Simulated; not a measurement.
# Run report: Na, nudged elastic band (part 1 of 3)

The run: nudged elastic band of Na (slab, 17 atoms in the cell). Method and program: DFT PBE+D3(BJ), scalar-relativistic, plane waves, PAW, no spin polarisation.

The structure derives from an entry of the Crystallography Open Database. The input holds or restrains some coordinates. It belongs to a series of runs on one base structure; here: climbing-image band for a hop of Na. Figures and captions count atoms from 1; the log counts them from 0 in places.

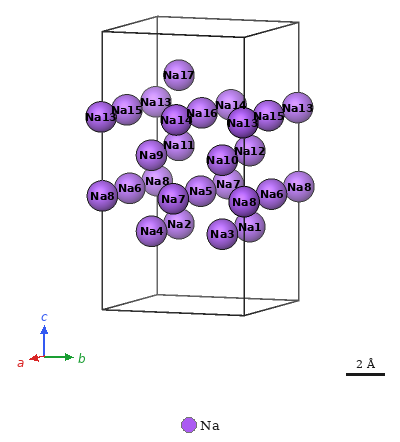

**Figure 1.** The input geometry (spheres-only view of the cell of the calculation, with the vacuum cut short, seen slightly off an axis; atoms are numbered from 1 in the order of the input).

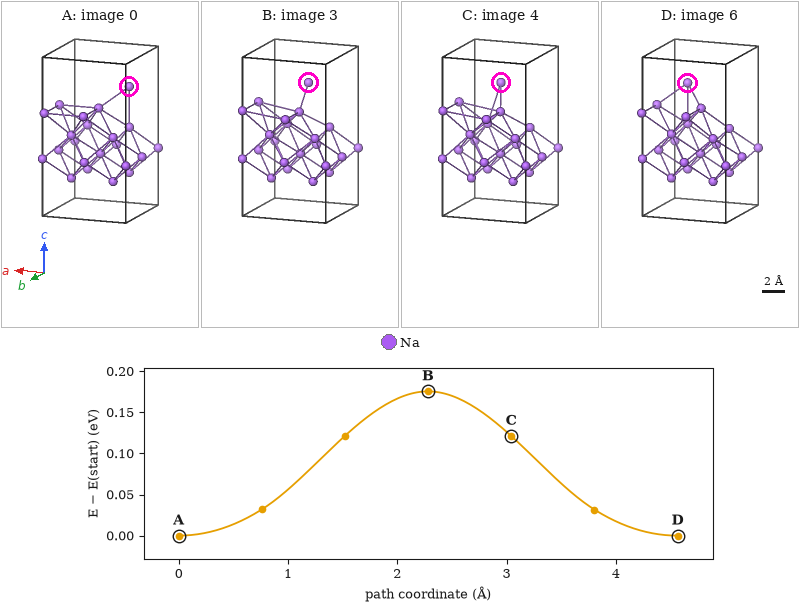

**Figure 2.** Images of the last band (counted from 0; ball-and-stick, simulation cell, with the vacuum cut short, seen at an oblique angle), with the moving atom and its periodic copies ringed, above the energy along the path; the line is a cubic interpolation that uses the forces. The highest image is number 3, 0.175 eV above the start and 0.176 eV above the end (the climbing image); start and end have the same energy. The path is 4.57 Å long, and Na17 moves most (4.07 Å). The band converged in 5 iterations.

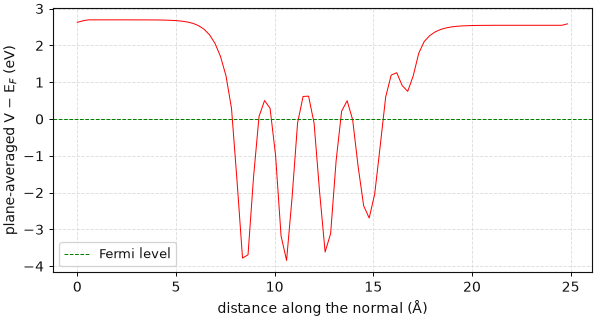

**Figure 3.** Plane average of the electrostatic potential energy of an electron across the cell, from the Fermi level. The vacuum level lies 2.55 eV above the Fermi level on the upper side and 2.70 eV on the lower.

The input that produced these results follows, with the program's output.

### Input file
```yaml
crystal:
  lattice:
    - [8.1558973628, 0.0, 0.0]
    - [0.0, 8.1558973628, 0.0]
    - [0.0, 0.0, 25.1169230221]
  atoms:
    - { symbol: Na, position: [0.25, 0.75, 0.3384172493] }
    - { symbol: Na, position: [0.25, 0.25, 0.3384172493] }
    - { symbol: Na, position: [0.75, 0.75, 0.3384172493] }
    - { symbol: Na, position: [0.75, 0.25, 0.3384172493] }
    - { symbol: Na, position: [0.5, 0.5, 0.4195965537] }
    - { symbol: Na, position: [0.5, 0.0, 0.4195965537] }
    - { symbol: Na, position: [0.0, 0.5, 0.4195965537] }
    - { symbol: Na, position: [0.0, 0.0, 0.4195965537] }
    - { symbol: Na, position: [0.7504043379, 0.2497960649, 0.5019738449] }
    - { symbol: Na, position: [0.7508038514, 0.7498857748, 0.4976006744] }
    - { symbol: Na, position: [0.2497787425, 0.2498253592, 0.5067377544] }
    - { symbol: Na, position: [0.2504168687, 0.750203561, 0.5018606059] }
    - { symbol: Na, position: [-0.0154759912, -0.0152649794, 0.5885768263] }
    - { symbol: Na, position: [-0.0154829691, 0.5151337874, 0.5886588555] }
    - { symbol: Na, position: [0.5151134972, -0.0150750272, 0.5885485383] }
    - { symbol: Na, position: [0.5151349713, 0.5150005451, 0.5886067434] }
    - { symbol: Na, position: [0.2504161254, 0.2500424093, 0.6577846512] }
basis:
  ecutwfc: 420
kpoints:
  mp_grid: { grid: [4, 4, 1] }
hamiltonian:
  xc: pbe
  dispersion: d3bj
scf:
  occupations: { method: gaussian, width: 0.1 }
output:
  forces: true
efield:
  axis: 3
  dipole_correction: true
  ramp_width: 0.04
neb:
  images: 5
  f_tol: 0.05
  max_iterations: 50
  order_check: false
  constraints: [{ sites: [0, 1, 2, 3, 4, 5, 6, 7] }]
  final_atoms:
    - { symbol: Na, position: [0.25, 0.75, 0.3384172493] }
    - { symbol: Na, position: [0.25, 0.25, 0.3384172493] }
    - { symbol: Na, position: [0.75, 0.75, 0.3384172493] }
    - { symbol: Na, position: [0.75, 0.25, 0.3384172493] }
    - { symbol: Na, position: [0.5, 0.5, 0.4195965537] }
    - { symbol: Na, position: [0.5, 0.0, 0.4195965537] }
    - { symbol: Na, position: [0.0, 0.5, 0.4195965537] }
    - { symbol: Na, position: [0.0, 0.0, 0.4195965537] }
    - { symbol: Na, position: [0.7499927174, 0.249999235, 0.50678825] }
    - { symbol: Na, position: [0.7499790496, 0.7500008071, 0.5019373467] }
    - { symbol: Na, position: [0.2500073152, 0.2499978514, 0.5019384497] }
    - { symbol: Na, position: [0.2500264926, 0.7500027033, 0.497484083] }
    - { symbol: Na, position: [0.015173677, -0.0151868979, 0.5884797012] }
    - { symbol: Na, position: [0.0151758989, 0.5151870838, 0.5884781195] }
    - { symbol: Na, position: [0.48482811, -0.0151651888, 0.5884951813] }
    - { symbol: Na, position: [0.484825917, 0.5151653361, 0.5884936166] }
    - { symbol: Na, position: [0.7500345656, 0.2500035518, 0.6585568497] }
```

Run as:
```bash
dft run input.yaml --threads 4 --pin off --max-ram 12288MiB --backend cpu --events-out ev --progress --plain --runs-dir out
```

### The program's output
```
Warning: neb: disabling space-group detection — the band's intermediate images generally break the endpoint symmetry, so no spatial operation reduces the k-mesh or symmetrises the density, except that a semilocal band can use its path's symmetry ahead of convergence; time reversal is kept, so that k and −k are solved as one point where they differ and the mesh holds both, and exact exchange and, on two spinor components, a DFT+U term hold to it where the run has them: on two components no moment then forms, and a state that bears one, which a typed moment (crystal.atoms[].spin; refused beside efield: under a hybrid functional) reaches, can lie lower, under hf by electronvolts; crystal.symmetry.detect: false (a key that needs symmetry detection or time reversal refuses this as the deck is read) with time_reversal: false beside it drops time reversal too
Engine: dft, aarch64-unknown-linux-gnu
Pseudopotentials: kind: paw
Pseudopotential: Na, paw, valence charge 9, recommended cutoff 420 eV (normal), Na.paw
Functional definition: PBE
  parameter kappa = 0.804
  parameter beta = 0.06672455060314922
  exchange = pbe_x(kappa = kappa, mu = beta*pi^2/3)
  correlation = pbe_c(beta = beta)
parallel-image band execution: 2 concurrent image workers
NEB image 0
Crystal: 17 atoms, lattice volume = 1670.744 Å³
Basis set: ecut = 420 eV, 32651 PW (Γ), exchange–correlation on 120×120×360 points (8 copies of the dense FFT grid, shifted against one another)
Bands: 94, of which v1, the nominal top of the filled ones, is band 77 counted from 1 (76 counted from 0)
Symmetry: 1 space group operations
k-points: 10 of 16 (time reversal used)
Non-local potential: Na, projectors of the file, l = 0: 3, l = 1: 2, l = 2: 1
PAW form: soft (Blöchl's): semilocal exchange-correlation on the pseudo side does not see the compensation charge
PAW one-centre angular grid: Na, 110 points (default); XC on 64 Gauss nodes
Initial density: superposition of atomic densities (neutral atoms: chi_scale 0, normalization atom), corrected by the library's trained network
Initial wavefunctions: pseudopotential atomic-orbital guess
Functional: x = pbe(κ = 0.804, μ = 0.2195149727645171), c = pbe(β = 0.06672455060314922)
SCF iter   1: F=—  HF=-25269.135289 eV  |F-HF|=—  |Δ(HF+E_count)|=         —  Δρ=7.12e-4  dr2=7.22e-2  ethr=1.77e-3  p=0.018 e·Å  D=1.94e-3 V/Å  ΔV_dip=-0.05 eV  dr2_dipole=1.19e-3  V_vac-E_F(+/−)=2.50/2.55 eV  ⟨swp⟩=14.5  Hψ=5354  notcnv=0
efield: sawtooth ramp at fractional position 0.9785 (set: `efield.ramp_position`, or a place that a band, a saddle search or an elastic batch's reference lends), width 0.0400; the density the first Hamiltonian is built on has a dipole p = 0.018 e·Å; the dipole correction subtracts the counter field D = 1.94e-3 V/Å, which shifts the + side's vacuum level by -0.05 eV against the − side's; the planar-averaged density in the ramp window peaks in size at 6.9e-6 e/Å³
preconditioner: auto → LDOS  [insulator: Δε(μ)=0.149 eV  Ē_g=2.782 eV  σ=0.100 eV  W_gap=0.61  n_scr=178 (ndim 8)  ℏωp=3.7 eV  f_vac=0.569  D(μ)=3.77/eV (n_scr^D=4)  ε∞_Penn≈2.8  β→1.0]
SCF iter   2: F=—  HF=-25269.136318 eV  |F-HF|=—  |Δ(HF+E_count)|=   1.03e-3  Δρ=3.35e-4  dr2=1.91e-2  ethr=4.72e-5  p=0.014 e·Å  D=1.56e-3 V/Å  ΔV_dip=-0.04 eV  dr2_dipole=1.96e-3  V_vac-E_F(+/−)=2.69/2.73 eV  ⟨swp⟩=2.1  Hψ=1257  notcnv=0  defer=55
SCF iter   3: F=—  HF=-25269.133673 eV  |F-HF|=—  |Δ(HF+E_count)|=   2.65e-3  Δρ=7.11e-5  dr2=6.08e-4  ethr=1.25e-5  p=0.022 e·Å  D=2.40e-3 V/Å  ΔV_dip=-0.06 eV  dr2_dipole=1.31e-4  V_vac-E_F(+/−)=2.64/2.70 eV  ⟨swp⟩=2.0  Hψ=938  notcnv=0  defer=55
SCF iter   4: F=—  HF=-25269.133770 eV  |F-HF|=—  |Δ(HF+E_count)|=   9.67e-5  Δρ=3.28e-5  dr2=1.91e-4  ethr=3.97e-7  p=0.023 e·Å  D=2.47e-3 V/Å  ΔV_dip=-0.06 eV  dr2_dipole=3.66e-5  V_vac-E_F(+/−)=2.65/2.71 eV  ⟨swp⟩=2.0  Hψ=933  notcnv=0  defer=55
SCF iter   5: F=—  HF=-25269.133765 eV  |F-HF|=—  |Δ(HF+E_count)|=   4.63e-6  Δρ=1.13e-5  dr2=1.74e-5  ethr=1.25e-7  p=0.023 e·Å  D=2.52e-3 V/Å  ΔV_dip=-0.06 eV  dr2_dipole=3.38e-6  V_vac-E_F(+/−)=2.65/2.71 eV  ⟨swp⟩=2.0  Hψ=930  notcnv=0  defer=55
SCF iter   6: F=—  HF=-25269.133327 eV  |F-HF|=—  |Δ(HF+E_count)|=   4.38e-4  Δρ=9.02e-6  dr2=3.06e-6  ethr=1.13e-8  p=0.023 e·Å  D=2.51e-3 V/Å  ΔV_dip=-0.06 eV  dr2_dipole=5.34e-8  V_vac-E_F(+/−)=2.65/2.71 eV  ⟨swp⟩=2.0  Hψ=1024  notcnv=0  defer=52
SCF iter   7: F=—  HF=-25269.133327 eV  |F-HF|=—  |Δ(HF+E_count)|=   4.76e-8  Δρ=1.36e-6  dr2=1.17e-7  ethr=2.00e-9  p=0.023 e·Å  D=2.51e-3 V/Å  ΔV_dip=-0.06 eV  dr2_dipole=8.05e-9  V_vac-E_F(+/−)=2.65/2.71 eV  ⟨swp⟩=2.0  Hψ=1506  notcnv=0  defer=52
SCF iter   8: F=-25269.133327 eV  HF=-25269.133327 eV  |F-HF|=2.31e-9  |Δ(HF+E_count)|=   4.86e-8  Δρ=4.17e-7  dr2=7.49e-9  ethr=6.54e-11  p=0.023 e·Å  D=2.51e-3 V/Å  ΔV_dip=-0.06 eV  dr2_dipole=4.13e-10  V_vac-E_F(+/−)=2.65/2.71 eV  ⟨swp⟩=4.4  Hψ=2597  notcnv=0
SCF 1 converged in 8 iterations: F = -25269.133327 eV  dr2 = 7.49e-9
  greatest PAW one-centre occupation: 0.999 electrons in one spin orbital (limit 2), on the Na atom at site 16 (counted from 0), in its partial waves of l = 0
NSCF: frozen V_eff on 10 k-points
NEB image 6
SCF iter   1: F=—  HF=-25269.136753 eV  |F-HF|=—  |Δ(HF+E_count)|=         —  Δρ=7.03e-4  dr2=6.71e-2  ethr=1.77e-3  p=0.022 e·Å  D=2.34e-3 V/Å  ΔV_dip=-0.06 eV  dr2_dipole=1.35e-3  V_vac-E_F(+/−)=2.50/2.55 eV  ⟨swp⟩=14.7  Hψ=5392  notcnv=0
efield: sawtooth ramp at fractional position 0.9785 (set: `efield.ramp_position`, or a place that a band, a saddle search or an elastic batch's reference lends), width 0.0400; the density the first Hamiltonian is built on has a dipole p = 0.022 e·Å; the dipole correction subtracts the counter field D = 2.34e-3 V/Å, which shifts the + side's vacuum level by -0.06 eV against the − side's; the planar-averaged density in the ramp window peaks in size at 7.2e-6 e/Å³
preconditioner: auto → LDOS  [insulator: Δε(μ)=0.152 eV  Ē_g=2.780 eV  σ=0.100 eV  W_gap=0.62  n_scr=178 (ndim 8)  ℏωp=3.7 eV  f_vac=0.569  D(μ)=3.80/eV (n_scr^D=4)  ε∞_Penn≈2.8  β→1.0]
SCF iter   2: F=—  HF=-25269.135432 eV  |F-HF|=—  |Δ(HF+E_count)|=   1.32e-3  Δρ=3.11e-4  dr2=1.29e-2  ethr=4.38e-5  p=0.016 e·Å  D=1.77e-3 V/Å  ΔV_dip=-0.04 eV  dr2_dipole=1.45e-3  V_vac-E_F(+/−)=2.68/2.72 eV  ⟨swp⟩=2.1  Hψ=1259  notcnv=0  defer=52
SCF iter   3: F=—  HF=-25269.133714 eV  |F-HF|=—  |Δ(HF+E_count)|=   1.72e-3  Δρ=7.11e-5  dr2=5.83e-4  ethr=8.46e-6  p=0.024 e·Å  D=2.62e-3 V/Å  ΔV_dip=-0.07 eV  dr2_dipole=1.29e-4  V_vac-E_F(+/−)=2.64/2.70 eV  ⟨swp⟩=2.0  Hψ=939  notcnv=0  defer=52
SCF iter   4: F=—  HF=-25269.133786 eV  |F-HF|=—  |Δ(HF+E_count)|=   7.14e-5  Δρ=3.08e-5  dr2=1.46e-4  ethr=3.81e-7  p=0.025 e·Å  D=2.66e-3 V/Å  ΔV_dip=-0.07 eV  dr2_dipole=2.36e-5  V_vac-E_F(+/−)=2.64/2.71 eV  ⟨swp⟩=2.0  Hψ=1135  notcnv=0  defer=52
SCF iter   5: F=—  HF=-25269.133786 eV  |F-HF|=—  |Δ(HF+E_count)|=   5.49e-7  Δρ=1.05e-5  dr2=2.28e-5  ethr=9.52e-8  p=0.025 e·Å  D=2.70e-3 V/Å  ΔV_dip=-0.07 eV  dr2_dipole=5.80e-6  V_vac-E_F(+/−)=2.64/2.71 eV  ⟨swp⟩=2.0  Hψ=935  notcnv=0  defer=52
SCF iter   6: F=—  HF=-25269.133349 eV  |F-HF|=—  |Δ(HF+E_count)|=   4.37e-4  Δρ=9.62e-6  dr2=2.87e-6  ethr=1.49e-8  p=0.025 e·Å  D=2.69e-3 V/Å  ΔV_dip=-0.07 eV  dr2_dipole=1.75e-7  V_vac-E_F(+/−)=2.64/2.71 eV  ⟨swp⟩=2.0  Hψ=1009  notcnv=0  defer=50
SCF iter   7: F=—  HF=-25269.133349 eV  |F-HF|=—  |Δ(HF+E_count)|=   4.31e-8  Δρ=1.30e-6  dr2=1.27e-7  ethr=1.87e-9  p=0.025 e·Å  D=2.69e-3 V/Å  ΔV_dip=-0.07 eV  dr2_dipole=1.78e-8  V_vac-E_F(+/−)=2.64/2.71 eV  ⟨swp⟩=2.0  Hψ=1624  notcnv=0  defer=50
SCF iter   8: F=-25269.133349 eV  HF=-25269.133349 eV  |F-HF|=1.48e-9  |Δ(HF+E_count)|=   5.24e-8  Δρ=4.04e-7  dr2=7.52e-9  ethr=6.54e-11  p=0.025 e·Å  D=2.69e-3 V/Å  ΔV_dip=-0.07 eV  dr2_dipole=8.05e-10  V_vac-E_F(+/−)=2.64/2.71 eV  ⟨swp⟩=4.5  Hψ=2596  notcnv=0
SCF 2 converged in 8 iterations: F = -25269.133349 eV  dr2 = 7.52e-9
[... from here on the iterations of each SCF are left out, up to the last one ...]
NSCF: frozen V_eff on 10 k-points
NEB end point (image 0): max|allowed force component| = 5.847e-3 eV/Å (the criterion of neb.relax_end_points is 1.000e-2)
NEB end point (image 6): max|allowed force component| = 6.785e-3 eV/Å (the criterion of neb.relax_end_points is 1.000e-2)
NEB image 1
efield: sawtooth ramp at fractional position 0.9785 (set: `efield.ramp_position`, or a place that a band, a saddle search or an elastic batch's reference lends), width 0.0400; the density the first Hamiltonian is built on has a dipole p = 0.032 e·Å; the dipole correction subtracts the counter field D = 3.47e-3 V/Å, which shifts the + side's vacuum level by -0.09 eV against the − side's; the planar-averaged density in the ramp window peaks in size at 7.4e-6 e/Å³
preconditioner: auto → LDOS  [insulator: Δε(μ)=0.162 eV  Ē_g=2.778 eV  σ=0.100 eV  W_gap=0.68  n_scr=178 (ndim 8)  ℏωp=3.7 eV  f_vac=0.569  D(μ)=3.89/eV (n_scr^D=4)  ε∞_Penn≈2.8  β→1.0]
SCF 3 converged in 8 iterations: F = -25269.030736 eV  dr2 = 8.73e-9
NEB image 2
efield: sawtooth ramp at fractional position 0.9785 (set: `efield.ramp_position`, or a place that a band, a saddle search or an elastic batch's reference lends), width 0.0400; the density the first Hamiltonian is built on has a dipole p = 0.004 e·Å; the dipole correction subtracts the counter field D = 4.66e-4 V/Å, which shifts the + side's vacuum level by -0.01 eV against the − side's; the planar-averaged density in the ramp window peaks in size at 7.5e-6 e/Å³
preconditioner: auto → LDOS  [insulator: Δε(μ)=0.157 eV  Ē_g=2.783 eV  σ=0.100 eV  W_gap=0.69  n_scr=178 (ndim 8)  ℏωp=3.7 eV  f_vac=0.569  D(μ)=4.01/eV (n_scr^D=4)  ε∞_Penn≈2.8  β→1.0]
SCF 4 converged in 7 iterations: F = -25268.808282 eV  dr2 = 7.82e-8
```

Run time: the PBE+D3(BJ) path search behind this (17 atoms in its input) took 14 min (wall time) on 4 threads (processor not recorded). The program was a development build.
